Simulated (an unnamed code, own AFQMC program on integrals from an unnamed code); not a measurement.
# BNH4 (singlet): quantum Monte Carlo beside coupled cluster at scale of all distances = 0.897, 6-31G, part 2 of 2

unnamed code, Gaussian basis, and an in-house AFQMC program on its integrals; all values are calculated; 6-31G, frozen cores.

## 10. Phaseless AFQMC, CISD trial on RHF

It reads the integrals that the CCSD(T) run on this determinant wrote.

Command:

```sh
$ afqmc ham --method phaseless --trial cisd --walkers 180 --populations 1 --least-time 40 --time-step 0.005 --steps-per-block 50 --equilibration-blocks 28 --max-blocks 300 --target-error 0.00042 --factor-cut 1e-05 --seed 9907 --release-times 0.24,0.51,0.99,1.62,2.4 --release-step 0.03 --release-every 4 --taylor-order 6
```

The program printed:

```text
orbitals 24  electrons 6 6  factors 179 of 386
reference energy -81.40046350 Eh
CCSD correlation -0.17377423 Eh in 8 cycles, weight of the determinant in the CISD state 0.9305
energy of the start -81.574237 Eh
 block  time / (1/Eh)  mean weight  energy / Eh
     1     0.250  1.0003  -81.572439
     2     0.500  1.0007  -81.574467
     3     0.750  1.0001  -81.574321
     4     1.000  0.9996  -81.576252
     5     1.250  1.0002  -81.574702
     6     1.500  1.0006  -81.575270
     7     1.750  0.9993  -81.575424
     8     2.000  0.9999  -81.576209
     9     2.250  0.9996  -81.576980
    10     2.500  1.0011  -81.579503
    13     3.250  0.9992  -81.577589
    17     4.250  1.0006  -81.575045
    21     5.250  1.0003  -81.579195
    25     6.250  0.9994  -81.575870
    29     7.250  1.0001  -81.579837
    33     8.250  0.9990  -81.576664
    37     9.250  0.9998  -81.575705
    41    10.250  0.9994  -81.576113
    45    11.250  1.0017  -81.579011
    49    12.250  0.9999  -81.575922
    53    13.250  1.0008  -81.575405
    57    14.250  0.9998  -81.577814
    61    15.250  0.9985  -81.577780
    65    16.250  1.0000  -81.578370
    69    17.250  0.9993  -81.576375
    73    18.250  1.0002  -81.580397
    77    19.250  1.0002  -81.576439
    81    20.250  1.0009  -81.579548
    85    21.250  1.0010  -81.576451
    89    22.250  0.9985  -81.577793
    93    23.250  0.9984  -81.577005
    97    24.250  1.0005  -81.577024
   101    25.250  0.9985  -81.578247
   105    26.250  0.9998  -81.575661
   109    27.250  0.9988  -81.579067
   113    28.250  1.0001  -81.575927
   117    29.250  0.9989  -81.575888
   121    30.250  0.9994  -81.577575
   125    31.250  1.0010  -81.576832
   129    32.250  0.9997  -81.576393
   133    33.250  0.9989  -81.577164
   137    34.250  1.0002  -81.577944
   141    35.250  1.0009  -81.577144
   145    36.250  0.9995  -81.576998
   149    37.250  0.9993  -81.579298
   153    38.250  0.9997  -81.575623
   157    39.250  0.9996  -81.575444
   161    40.250  0.9992  -81.577048
   165    41.250  1.0001  -81.578468
   169    42.250  1.0009  -81.582831
   173    43.250  1.0006  -81.581079
   177    44.250  1.0004  -81.575270
   181    45.250  0.9982  -81.577383
   185    46.250  1.0002  -81.577563
blocks merged  error / Eh  count
     1  0.000136  160
     2  0.000152  80
     4  0.000180  40
     8  0.000174  20
    16  0.000195  10
released: time / (1/Eh)  energy / Eh  error  mean overlap
  0.24  -81.577588  0.000143  0.9996
  0.51  -81.577748  0.000118  1.0014
  0.99  -81.577547  0.000145  1.0009
  1.62  -81.577815  0.000186  1.0154
  2.40  -81.577605  0.000220  1.0108
energy -81.577593 +/- 0.000180 Eh
```

Energy -2219.8394 ± 0.0049 eV. Caveats: constraint bias not in the error.

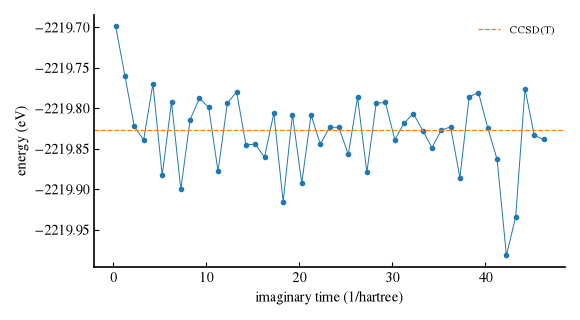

Block energies along the walk.

## 11. Phaseless AFQMC, single-determinant trial on RHF

It reads the integrals that the CCSD(T) run on this determinant wrote.

Command:

```sh
$ afqmc ham --method phaseless --trial hf --walkers 360 --populations 1 --least-time 40 --time-step 0.005 --steps-per-block 20 --equilibration-blocks 112 --max-blocks 600 --target-error 0.00126 --factor-cut 1e-05 --seed 1581 --taylor-order 6
```

The program printed:

```text
orbitals 24  electrons 6 6  factors 179 of 386
reference energy -81.40046350 Eh
CCSD correlation -0.17377423 Eh in 8 cycles, weight of the determinant in the CISD state 0.9305
energy of the start -81.400463 Eh
 block  time / (1/Eh)  mean weight  energy / Eh
     1     0.100  1.0006  -81.443130
     2     0.200  1.0016  -81.475983
     3     0.300  1.0012  -81.497540
     4     0.400  1.0012  -81.514775
     5     0.500  1.0001  -81.526299
     6     0.600  1.0012  -81.545485
     7     0.700  0.9999  -81.550996
     8     0.800  1.0014  -81.562091
     9     0.900  1.0012  -81.566799
    10     1.000  1.0017  -81.564337
    14     1.400  1.0006  -81.569172
    27     2.700  1.0000  -81.575922
    40     4.000  1.0007  -81.597312
    53     5.300  0.9999  -81.590186
    66     6.600  0.9997  -81.583372
    79     7.900  1.0002  -81.588498
    92     9.200  1.0002  -81.589640
   105    10.500  1.0005  -81.587595
   118    11.800  0.9997  -81.575729
   131    13.100  1.0002  -81.584074
   144    14.400  1.0002  -81.588890
   157    15.700  0.9999  -81.580674
   170    17.000  1.0005  -81.570722
   183    18.300  1.0000  -81.585963
   196    19.600  0.9993  -81.573814
   209    20.900  0.9998  -81.579552
   222    22.200  1.0003  -81.586045
   235    23.500  1.0003  -81.599863
   248    24.800  0.9990  -81.582965
   261    26.100  1.0004  -81.580033
   274    27.400  1.0010  -81.579162
   287    28.700  0.9997  -81.578806
   300    30.000  0.9997  -81.566222
   313    31.300  0.9998  -81.573624
   326    32.600  0.9991  -81.569217
   339    33.900  0.9994  -81.584834
   352    35.200  0.9989  -81.575075
   365    36.500  1.0003  -81.580870
   378    37.800  0.9998  -81.566898
   391    39.100  1.0005  -81.592309
   404    40.400  0.9998  -81.581935
   417    41.700  1.0004  -81.579629
   430    43.000  0.9999  -81.571391
   443    44.300  0.9985  -81.581252
   456    45.600  0.9999  -81.585527
   469    46.900  1.0008  -81.581538
   482    48.200  0.9994  -81.569004
   495    49.500  1.0002  -81.592516
   508    50.800  1.0011  -81.586242
   521    52.100  1.0003  -81.572131
blocks merged  error / Eh  count
     1  0.000526  410
     2  0.000699  205
     4  0.000894  102
     8  0.001048  51
    16  0.001240  25
    32  0.001383  12
energy -81.578782 +/- 0.001240 Eh
```

Energy -2219.8717 ± 0.0337 eV. Caveats: constraint bias not in the error.

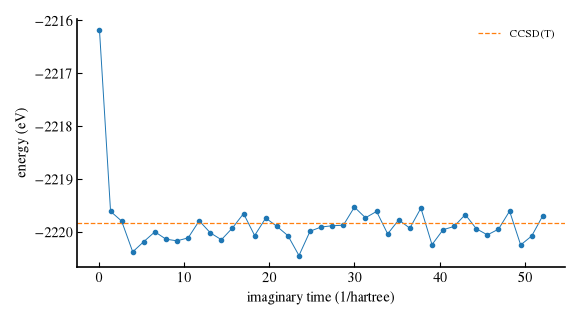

Block energies along the walk.

## 12. Free-projection AFQMC, CISD trial on RHF

It reads the integrals that the CCSD(T) run on this determinant wrote.

Command:

```sh
$ afqmc ham --method free --trial cisd --walkers 180 --time-step 0.03 --max-blocks 80 --target-error 0.00042 --factor-cut 1e-05 --seed 6736 --times 0,0.21,0.42,0.81,1.2,1.8,2.4,3 --taylor-order 8
```

The program printed:

```text
orbitals 24  electrons 6 6  factors 179 of 386
reference energy -81.40046350 Eh
CCSD correlation -0.17377423 Eh in 8 cycles, weight of the determinant in the CISD state 0.9305
repeat  energy at the last time / Eh  error
    10  -81.577750  0.000478
    20  -81.577810  0.000298
    30  -81.577729  0.000230
time / (1/Eh)  energy / Eh  error  mean overlap
  0.00  -81.574744  0.000302  1.0759
  0.21  -81.576157  0.000208  1.0769
  0.42  -81.576944  0.000193  1.0756
  0.81  -81.577570  0.000194  1.0773
  1.20  -81.577757  0.000187  1.0715
  1.80  -81.578491  0.000242  1.0616
  2.40  -81.577830  0.000272  1.0724
  3.00  -81.577768  0.000226  1.0709
energy -81.577768 +/- 0.000226 Eh
```

Energy -2219.8442 ± 0.0062 eV. The run doesn't count as converged. Caveats: remainder of the start not in the error; start not forgotten.

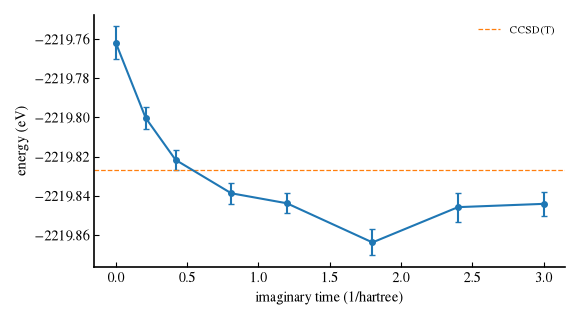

Energy against projection time, with error bars.

## 13. Phaseless AFQMC, CID trial on RHF (settings varied)

It reads the integrals that the CCSD(T) run on this determinant wrote.

Command:

```sh
$ afqmc ham --method phaseless --trial cid --walkers 20 --populations 1 --least-time 40 --time-step 0.005 --steps-per-block 25 --equilibration-blocks 24 --max-blocks 320 --target-error 0.00084 --factor-cut 0.001 --seed 6601 --taylor-order 6
```

The program printed:

```text
orbitals 24  electrons 6 6  factors 115 of 386
reference energy -81.40046350 Eh
CCSD correlation -0.17377005 Eh in 8 cycles, weight of the determinant in the CISD state 0.9304
energy of the start -81.574335 Eh
 block  time / (1/Eh)  mean weight  energy / Eh
     1     0.125  1.0013  -81.572543
     2     0.250  0.9965  -81.572173
     3     0.375  1.0027  -81.572198
     4     0.500  0.9996  -81.571360
     5     0.625  1.0016  -81.573398
     6     0.750  1.0016  -81.572069
     7     0.875  1.0014  -81.575037
     8     1.000  1.0042  -81.574032
     9     1.125  0.9988  -81.581065
    10     1.250  0.9981  -81.576286
    17     2.125  0.9996  -81.576269
    25     3.125  0.9996  -81.576493
    33     4.125  1.0008  -81.576613
    41     5.125  1.0022  -81.583353
    49     6.125  0.9980  -81.573991
    57     7.125  0.9996  -81.572616
    65     8.125  0.9984  -81.599992
    73     9.125  1.0031  -81.575723
    81    10.125  0.9988  -81.580198
    89    11.125  1.0004  -81.575327
    97    12.125  0.9962  -81.577190
   105    13.125  0.9967  -81.574456
   113    14.125  1.0041  -81.574279
   121    15.125  0.9982  -81.575289
   129    16.125  1.0001  -81.574446
   137    17.125  1.0001  -81.581507
   145    18.125  1.0010  -81.573772
   153    19.125  1.0017  -81.573424
   161    20.125  1.0006  -81.574630
   169    21.125  1.0033  -81.577653
   177    22.125  0.9999  -81.578347
   185    23.125  1.0036  -81.576472
   193    24.125  1.0033  -81.580848
   201    25.125  0.9977  -81.577551
   209    26.125  0.9999  -81.575748
   217    27.125  1.0018  -81.590236
   225    28.125  0.9992  -81.576214
   233    29.125  1.0010  -81.578358
   241    30.125  1.0035  -81.576200
   249    31.125  1.0003  -81.574992
   257    32.125  0.9959  -81.580960
   265    33.125  0.9971  -81.580733
   273    34.125  0.9991  -81.574282
   281    35.125  0.9995  -81.580893
   289    36.125  1.0008  -81.573943
   297    37.125  1.0010  -81.575210
   305    38.125  1.0002  -81.575392
   313    39.125  0.9992  -81.603046
   321    40.125  1.0010  -81.582037
   329    41.125  0.9963  -81.574693
   337    42.125  1.0002  -81.577333
blocks merged  error / Eh  count
     1  0.000297  320
     2  0.000399  160
     4  0.000503  80
     8  0.000614  40
    16  0.000631  20
    32  0.000538  10
energy -81.578169 +/- 0.000631 Eh
```

Energy -2219.8551 ± 0.0172 eV. Caveats: constraint bias not in the error.

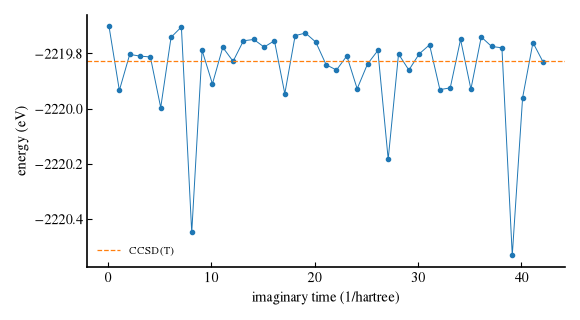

Block energies along the walk.

## 14. UHF

The input, in.yaml:

```yaml
crystal:
  periodic: [false, false, false]
  atoms:
    - {symbol: B, position_ang: [0.000000, 0.000000, 0.688138]}
    - {symbol: N, position_ang: [0.000000, 0.000000, -0.554180]}
    - {symbol: H, position_ang: [0.000000, 0.939073, 1.208771]}
    - {symbol: H, position_ang: [0.000000, -0.939073, 1.208771]}
    - {symbol: H, position_ang: [0.000000, 0.754692, -1.048659]}
    - {symbol: H, position_ang: [0.000000, -0.754692, -1.048659]}
basis:
  gaussian: {orbitals: 6-31G}
magnetization: {spin_polarized: true, initial_magnetization: 0}
hamiltonian: {xc: hf}
output: {orbitals: {seedname: orbitals}}
```

Command:

```sh
$ dft run in.yaml --threads 1 --pin off --events-out ev --progress --plain --max-ram 1382MiB
```

The program printed:

```text
Functional definition: HF
  name "HF"
  cite "Fock, Z. Phys. 61, 126 (1930) doi:10.1007/BF01340294"
  parent pbe
  exchange = exact_x
  correlation = 0
386 factors; integrals over basis functions are off by at most 2.0e-4 eV
mean field evaluation 1: about -2213.4250 eV, gradient 1.9e1 eV
mean field evaluation 2: about -2213.4260 eV, gradient 1.9e1 eV
mean field evaluation 4: about -2215.0098 eV, gradient 1.3e0 eV
mean field evaluation 8: about -2215.0195 eV, gradient 2.5e-5 eV
mean field -2215.01945283 eV, -81.4004634975 hartree, gradient 2.7e-5 eV, S^2 0.000000; 0 other end points of the search recorded, 0 dependent functions left out
reference -2215.01945283 eV, -81.4004634975 hartree; 8, 8 occupied and 18, 18 virtual orbitals, 386 factors
Total energy: -2215.01945283 eV, -81.4004634975 hartree
```

It took 0.15 s on 1 thread of Intel Xeon Platinum 8488C (Sapphire Rapids), shared host.

From the report: ⟨S²⟩ of the determinant 0.000 (pure singlet: 0.00).

## 15. All levels side by side

On the RHF determinant, counted from CCSDT(Q) (a yardstick, not exact):

```
                                                             level  energy (eV)  from CCSDT(Q) (kJ/mol)  statistical error (kJ/mol)
                                                                HF   -2215.0195                  +465.4
                                                               MP2   -2219.1995                   +62.1
                                                              CCSD   -2219.7481                    +9.1
                                                           CCSD(T)   -2219.8269                    +1.5
                                                          CCSDT(Q)   -2219.8429                     0.0
              Phaseless AFQMC, CISD trial, step 0.005, 180 walkers   -2219.8394                    +0.3                         0.5
Phaseless AFQMC, single-determinant trial, step 0.005, 360 walkers   -2219.8717                    -2.8                         3.3
                Phaseless AFQMC, CID trial, step 0.005, 20 walkers   -2219.8551                    -1.2                         1.7
```

The functionals' totals stand on their own zeros and serve differences with other points: PBE -2226.436 eV; r2SCAN -2228.313 eV; PBE0 -2226.977 eV; B3LYP -2230.104 eV; wB97M-V -2228.550 eV; B2PLYP -2226.348 eV.

## 16. What came out

This closing draws on all 2 parts.

| quantity | value |
| --- | --- |
| CCSD(T) on RHF from CCSDT(Q) | +1.5 kJ/mol |
| Phaseless AFQMC, CISD trial on RHF from CCSDT(Q) | +0.3 ± 0.5 kJ/mol |
| Phaseless AFQMC, single-determinant trial on RHF from CCSDT(Q) | -2.8 ± 3.3 kJ/mol |

**Reading.** On RHF the phaseless walk with the CISD trial lies +0.3 kJ/mol from CCSDT(Q), within three error bars. Error bars are statistical and leave out the constraint, the time step and what remains of the start.
